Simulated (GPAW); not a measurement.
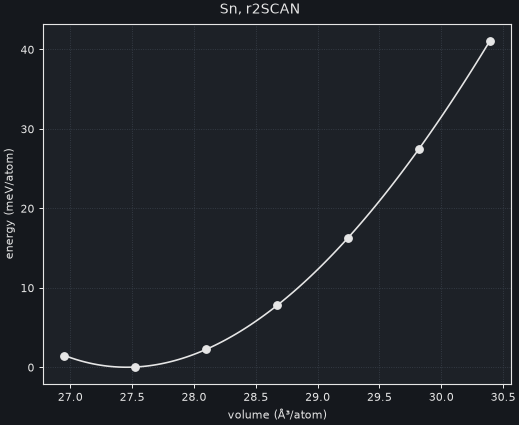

The figure shows the energy against volume for Sn, space group Immm (No. 71).

Starting cell:
```
Sn
1.0
    -1.72654    1.77555    2.33834
     1.72654   -1.77555    2.33834
     1.72654    1.77555   -2.33834
Sn
1
Direct
  0.00000 0.00000 0.00000
```

Computed with GPAW 26.7.0: PAW DFT in plane waves, on a grid or in atomic orbitals, no spin polarisation; energies at scaled volumes of the given cell, shape and fractions fixed, counted from the fit's minimum, third-order Birch-Murnaghan fit. Level: r2SCAN.

- k mesh: 9×9×9
- occupations: Fermi–Dirac
- smearing width: 0.05 eV
- potentials: GPAW PAW data sets (gpaw data 1.2.1)
- wave cutoff: 600 eV
- program settings: basis pw

From this curve and the settings, what does the calculation give for the pressure at the same points?

The pressure falls from 0.92 GPa at volume 26.95 Å³/atom to −4.15 GPa at 30.39 Å³/atom, and changes sign near 27.44 Å³/atom.

```tsv
volume (Å³/atom)	pressure (GPa)
26.95	0.92
27.53	-0.16
28.10	-1.14
28.67	-2.01
29.25	-2.80
29.82	-3.51
30.39	-4.15
```

Keep in mind: the fit and the printed pressures don't fully agree, or the minimum lies near the end of the range; shape and atomic fractions are frozen while scaling, which makes layered, chain and framework solids too stiff.

The r2SCAN equation of state behind this took 3.2 min on 4 MPI ranks of Arm Neoverse V1. The host was shared with other jobs.
